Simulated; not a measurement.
# C3H8B2S: single points with varied inputs, part 2 of 2

Gaussian basis; the settings change from run to run.

### Step 7. revPBE0/6-31++G**

Set apart from the defaults: the search for lower states set to light.

in.yaml reads:

```yaml
crystal:
  periodic: [false, false, false]
  atoms:
    - {symbol: C, position_ang: [-1.517937, -2.377483, -0.036283]}
    - {symbol: C, position_ang: [-0.901292, -1.284531, 0.429763]}
    - {symbol: B, position_ang: [-0.309281, -0.232610, -0.532170]}
    - {symbol: B, position_ang: [0.482950, 1.155232, -0.057204]}
    - {symbol: C, position_ang: [2.034611, 1.312887, 0.126218]}
    - {symbol: S, position_ang: [-0.509214, 2.615952, 0.268915]}
    - {symbol: H, position_ang: [-1.930768, -3.144610, 0.614617]}
    - {symbol: H, position_ang: [-1.625960, -2.538523, -1.105100]}
    - {symbol: H, position_ang: [-0.824124, -1.175558, 1.510933]}
    - {symbol: H, position_ang: [-0.475768, -0.445703, -1.707090]}
    - {symbol: H, position_ang: [2.362594, 2.308802, 0.433048]}
    - {symbol: H, position_ang: [2.396723, 0.589396, 0.865344]}
    - {symbol: H, position_ang: [2.545317, 1.055628, -0.808427]}
    - {symbol: H, position_ang: [-1.740850, 2.131817, 0.026335]}
basis:
  gaussian: {orbitals: "6-31++G**"}
hamiltonian: {xc: {name: revPBE0}}
scf: {lower_state_search: light}
```

Run with:

```console
$ dft run in.yaml --threads 4 --pin off --events-out ev --progress --plain --max-ram 10444MiB
```

Output (excerpt; [...] marks lines left out):

```text
Functional definition: revPBE0
  name "revPBE0"
  cite "Zhang & Yang, Phys. Rev. Lett. 80, 890 (1998) doi:10.1103/PhysRevLett.80.890"
  cite "Adamo & Barone, J. Chem. Phys. 110, 6158 (1999) doi:10.1063/1.478522"
  cite "Perdew, Burke & Ernzerhof, Phys. Rev. Lett. 77, 3865 (1996) doi:10.1103/PhysRevLett.77.3865"
[...]
1724 factors; their error is unknown
[...]
mean field -15425.67770423 eV, -566.8831997307 hartree, gradient 4.1e-5 eV, S^2 0.000000; 0 other end points of the search recorded, 0 dependent functions left out
reference -15425.67780383 eV, -566.8832033910 hartree; 26, 26 occupied and 140, 140 virtual orbitals, 1724 factors
Total energy: -15425.67780383 eV, -566.8832033910 hartree
```

Wall time 1.3 s (4 threads of Intel Xeon 6975P-C, shared host); peak memory 0.35 GiB.

### Step 8. wB97X/6-31G

This run has multiplicity 3, restricted open-shell orbitals, coordinates scaled by 0.96, high accuracy, the search for lower states set to full.

in.yaml reads:

```yaml
crystal:
  periodic: [false, false, false]
  atoms:
    - {symbol: C, position_ang: [-1.457219, -2.282384, -0.034832]}
    - {symbol: C, position_ang: [-0.865240, -1.233150, 0.412572]}
    - {symbol: B, position_ang: [-0.296910, -0.223305, -0.510883]}
    - {symbol: B, position_ang: [0.463632, 1.109023, -0.054916]}
    - {symbol: C, position_ang: [1.953227, 1.260371, 0.121169]}
    - {symbol: S, position_ang: [-0.488846, 2.511314, 0.258159]}
    - {symbol: H, position_ang: [-1.853537, -3.018825, 0.590033]}
    - {symbol: H, position_ang: [-1.560922, -2.436982, -1.060896]}
    - {symbol: H, position_ang: [-0.791159, -1.128535, 1.450496]}
    - {symbol: H, position_ang: [-0.456738, -0.427875, -1.638806]}
    - {symbol: H, position_ang: [2.268090, 2.216450, 0.415726]}
    - {symbol: H, position_ang: [2.300854, 0.565821, 0.830730]}
    - {symbol: H, position_ang: [2.443504, 1.013403, -0.776090]}
    - {symbol: H, position_ang: [-1.671216, 2.046544, 0.025281]}
basis:
  gaussian: {orbitals: 6-31G}
magnetization: {spin_polarized: false, initial_magnetization: 2}
hamiltonian: {xc: {name: wB97X}}
accuracy: high
scf: {lower_state_search: full}
output: {forces: true}
```

Same command.

Output (excerpt; [...] marks lines left out):

```text
Functional definition: wB97X
  name "wB97X"
  cite "Chai & Head-Gordon, J. Chem. Phys. 128, 084106 (2008) doi:10.1063/1.2834918"
  cite "Becke, J. Chem. Phys. 107, 8554 (1997) doi:10.1063/1.475007"
[...]
  # The coefficients of nought are those of the uniform gas.
[...]
      + exact_x_lr(omega)
[...]
      + integral(e_c_pw_opposite_spin*poly(b97_u_opposite, 1, cos1, cos2, cos3, cos4))
1953 factors; integrals over basis functions are off by at most 6.0e-9 eV
470 factors; integrals over basis functions are off by at most 2.5e-9 eV
[...]
mean field -15420.42980596 eV, -566.6903430261 hartree, gradient 4.9e-8 eV, S^2 2.000000; 9 other end points of the search recorded, 0 dependent functions left out
[...]
reference -15420.42980326 eV, -566.6903429272 hartree; 27, 25 occupied and 47, 49 virtual orbitals, 1953 factors
Total energy: -15420.42980326 eV, -566.6903429272 hartree
[...]
Atom 4 at     1.953227     1.260371     0.121169 Å, force     0.046514    -0.915259    -0.299777 eV/Å
Atom 5 at    -0.488846     2.511314     0.258159 Å, force    -0.098404     2.499865     0.857013 eV/Å
Atom 6 at    -1.853537    -3.018825     0.590033 Å, force    -0.727829    -1.191914     1.039881 eV/Å
Atom 7 at    -1.560922    -2.436982    -1.060896 Å, force    -0.249370    -0.505078    -1.804490 eV/Å
Atom 8 at    -0.791159    -1.128535     1.450496 Å, force     0.119620     0.204732     1.889996 eV/Å
Atom 9 at    -0.456738    -0.427875    -1.638806 Å, force     0.619448     0.934077    -1.761774 eV/Å
Atom 10 at     2.268090     2.216450     0.415726 Å, force     0.313736     1.702289     0.503839 eV/Å
Atom 11 at     2.300854     0.565821     0.830730 Å, force     0.620170    -1.152455     1.193882 eV/Å
Atom 12 at     2.443504     1.013403    -0.776090 Å, force     0.876582    -0.411446    -1.499570 eV/Å
Atom 13 at    -1.671216     2.046544     0.025281 Å, force    -2.175376    -0.516651    -0.362711 eV/Å
Dipole moment:     0.179451     0.340153     0.073278 e Å
```

Wall time 70 s (4 threads of Intel Xeon 6975P-C, shared host); peak memory 1.1 GiB.

Largest force 4.765 eV/Å, dipole 1.88 D.

### Step 9. MP2/def2-mTZVPP

in.yaml reads:

```yaml
crystal:
  periodic: [false, false, false]
  atoms:
    - {symbol: C, position_ang: [-1.517937, -2.377483, -0.036283]}
    - {symbol: C, position_ang: [-0.901292, -1.284531, 0.429763]}
    - {symbol: B, position_ang: [-0.309281, -0.232610, -0.532170]}
    - {symbol: B, position_ang: [0.482950, 1.155232, -0.057204]}
    - {symbol: C, position_ang: [2.034611, 1.312887, 0.126218]}
    - {symbol: S, position_ang: [-0.509214, 2.615952, 0.268915]}
    - {symbol: H, position_ang: [-1.930768, -3.144610, 0.614617]}
    - {symbol: H, position_ang: [-1.625960, -2.538523, -1.105100]}
    - {symbol: H, position_ang: [-0.824124, -1.175558, 1.510933]}
    - {symbol: H, position_ang: [-0.475768, -0.445703, -1.707090]}
    - {symbol: H, position_ang: [2.362594, 2.308802, 0.433048]}
    - {symbol: H, position_ang: [2.396723, 0.589396, 0.865344]}
    - {symbol: H, position_ang: [2.545317, 1.055628, -0.808427]}
    - {symbol: H, position_ang: [-1.740850, 2.131817, 0.026335]}
basis:
  gaussian: {orbitals: def2-mTZVPP}
hamiltonian: {xc: {name: HF}}
correlation: {method: mp2}
output: {forces: true}
```

Launched as before.

Output (excerpt; [...] marks lines left out):

```text
Functional definition: HF
  name "HF"
  cite "Fock, Z. Phys. 61, 126 (1930) doi:10.1007/BF01340294"
  parent pbe
[...]
1504 factors; integrals over basis functions are off by at most 1.4e-3 eV
[...]
mean field -15380.37962133 eV, -565.2185258883 hartree, gradient 3.8e-6 eV, S^2 0.000000; 0 other end points of the search recorded, 0 dependent functions left out; unrestricted orbitals would lower it
10 core orbitals not correlated: weight in the atoms' cores, before any rotation towards them, 1.000 or more for the frozen orbitals, at most 0.000 for the correlated occupied ones
reference -15380.37962133 eV, -565.2185258883 hartree; 16, 16 occupied and 136, 136 virtual orbitals, 1504 factors
second order -20.07124720 eV of doubles, -0.00000000 eV of singles
[...]
Total energy: -15400.45086853 eV, -565.9561306180 hartree
[...]
Atom 4 at     2.034611     1.312887     0.126218 Å, force     0.217121    -0.021631     0.010055 eV/Å
Atom 5 at    -0.509214     2.615952     0.268915 Å, force    -0.244236     0.118928     0.020073 eV/Å
Atom 6 at    -1.930768    -3.144610     0.614617 Å, force     0.053112     0.100055    -0.089466 eV/Å
Atom 7 at    -1.625960    -2.538523    -1.105100 Å, force     0.009638     0.014857     0.132145 eV/Å
Atom 8 at    -0.824124    -1.175558     1.510933 Å, force    -0.017228    -0.031922    -0.121830 eV/Å
Atom 9 at    -0.475768    -0.445703    -1.707090 Å, force     0.022612     0.032086     0.188895 eV/Å
Atom 10 at     2.362594     2.308802     0.433048 Å, force    -0.044107    -0.097073    -0.030839 eV/Å
Atom 11 at     2.396723     0.589396     0.865344 Å, force    -0.048907     0.078232    -0.059111 eV/Å
Atom 12 at     2.545317     1.055628    -0.808427 Å, force    -0.059381     0.040706     0.083619 eV/Å
Atom 13 at    -1.740850     2.131817     0.026335 Å, force     0.123347     0.063898     0.027965 eV/Å
Dipole moment:    -0.109970    -0.334071     0.036473 e Å
```

Wall time 2.5 s (4 threads of Intel Xeon 6975P-C, shared host); peak memory 0.54 GiB.

Largest force 0.662 eV/Å, dipole 1.70 D.

### Step 10. revPBE0/aug-cc-pVTZ

This run has unrestricted orbitals, D3(BJ) dispersion.

in.yaml, as its differences from that of step 9:

```diff
@@ -18,5 +18,5 @@
 basis:
-  gaussian: {orbitals: def2-mTZVPP}
-hamiltonian: {xc: {name: HF}}
-correlation: {method: mp2}
+  gaussian: {orbitals: aug-cc-pVTZ}
+magnetization: {spin_polarized: true, initial_magnetization: 0}
+hamiltonian: {xc: {name: revPBE0}, dispersion: d3bj}
 output: {forces: true}
```

The command is unchanged.

Output (excerpt; [...] marks lines left out):

```text
Functional definition: revPBE0
  name "revPBE0"
  cite "Zhang & Yang, Phys. Rev. Lett. 80, 890 (1998) doi:10.1103/PhysRevLett.80.890"
  cite "Adamo & Barone, J. Chem. Phys. 110, 6158 (1999) doi:10.1063/1.478522"
  cite "Perdew, Burke & Ernzerhof, Phys. Rev. Lett. 77, 3865 (1996) doi:10.1103/PhysRevLett.77.3865"
[...]
1933 factors; their error is unknown
[...]
mean field -15427.77135697 eV, -566.9601400496 hartree, gradient 2.6e-5 eV, S^2 0.000000; 0 other end points of the search recorded, 0 dependent functions left out
[...]
reference -15427.77143210 eV, -566.9601428105 hartree; 26, 26 occupied and 438, 438 virtual orbitals, 1933 factors
Total energy: -15428.43835592 eV, -566.9846518088 hartree
Atom 0 at    -1.517937    -2.377483    -0.036283 Å, force    -0.072020    -0.130538    -0.053273 eV/Å
[...]
Atom 4 at     2.034611     1.312887     0.126218 Å, force     0.117800     0.005032     0.011166 eV/Å
Atom 5 at    -0.509214     2.615952     0.268915 Å, force    -0.065260     0.161686     0.041455 eV/Å
Atom 6 at    -1.930768    -3.144610     0.614617 Å, force     0.002965     0.008113    -0.007437 eV/Å
Atom 7 at    -1.625960    -2.538523    -1.105100 Å, force    -0.000430    -0.001364     0.016866 eV/Å
Atom 8 at    -0.824124    -1.175558     1.510933 Å, force    -0.000889     0.001034    -0.018473 eV/Å
Atom 9 at    -0.475768    -0.445703    -1.707090 Å, force     0.004108     0.007347     0.006330 eV/Å
Atom 10 at     2.362594     2.308802     0.433048 Å, force    -0.005527    -0.010342    -0.003143 eV/Å
Atom 11 at     2.396723     0.589396     0.865344 Å, force    -0.009499     0.004214    -0.003911 eV/Å
Atom 12 at     2.545317     1.055628    -0.808427 Å, force    -0.008969     0.002142     0.005310 eV/Å
Atom 13 at    -1.740850     2.131817     0.026335 Å, force    -0.044990    -0.015646    -0.007013 eV/Å
Dipole moment:    -0.091573    -0.330948     0.040558 e Å
```

It took 16 s on 4 threads of Intel Xeon 6975P-C, shared host; peak memory 2.8 GiB.

Largest force 0.179 eV/Å, dipole 1.66 D, ⟨S²⟩ 0.000.

### Step 11. All runs side by side

| level | charge | multiplicity | geometry | functions | energy (eV) | time |
| --- | --- | --- | --- | --- | --- | --- |
| wB97/ANO-RCC-VTZP | 0 | 1 | relaxed | 296 | -15461.857 | 16 s |
| B97M-V/x2c-TZVPPall | 1 | 2 | relaxed | 309 | -15451.019 | 81 s |
| r2SCAN/cc-pVTZ | -1 | 2 | shaken | 296 | -15423.865 | 5.5 s |
| LC-wPBE/def2-SVP | 0 | 1 | relaxed | 128 | -15416.004 | 1.7 s |
| LC-wPBE/def2-SVP | -1 | 2 | shaken | 128 | -15402.661 | 1.7 s |
| revPBE0/6-31++G** | 0 | 1 | relaxed | 166 | -15425.678 | 1.3 s |
| wB97X/6-31G | 0 | 3 | scaled | 74 | -15420.430 | 70 s |
| MP2/def2-mTZVPP | 0 | 1 | relaxed | 162 | -15400.451 | 2.5 s |
| revPBE0/aug-cc-pVTZ | 0 | 1 | relaxed | 464 | -15428.438 | 16 s |

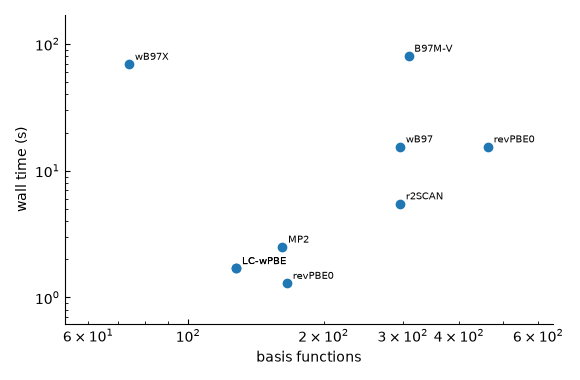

Wall time against the number of basis functions (shared host).

### Step 12. Summary of results

The summary covers parts 1 to 2.

| quantity | value |
| --- | --- |
| runs | 9 |
| quickest | revPBE0/6-31++G**, 1.3 s |
| slowest | B97M-V/x2c-TZVPPall, 81 s |
| spread of total energies, same state and geometry | 61.4 eV |
| dipole, same state and geometry | 1.66 to 1.71 D |

In words: B97M-V/x2c-TZVPPall took 62 times as long as revPBE0/6-31++G**. The jobs differ in tasks and options as well as level. Total energies at one charge and spin differ by 61 eV between levels, so only differences within one level mean anything. Some of these runs are scalar-relativistic and others not, which shifts the totals of all-electron atoms past neon by several eV an atom and more; core potentials, where a basis has them, take the core out of the total altogether. At the PBE0-D4/def2-TZVP geometry and in the same state, the sound runs without point charges leave forces up to 0.66 eV/Å (MP2/def2-mTZVPP). At that geometry and state the dipole changes by 3 % between the lowest and highest value.
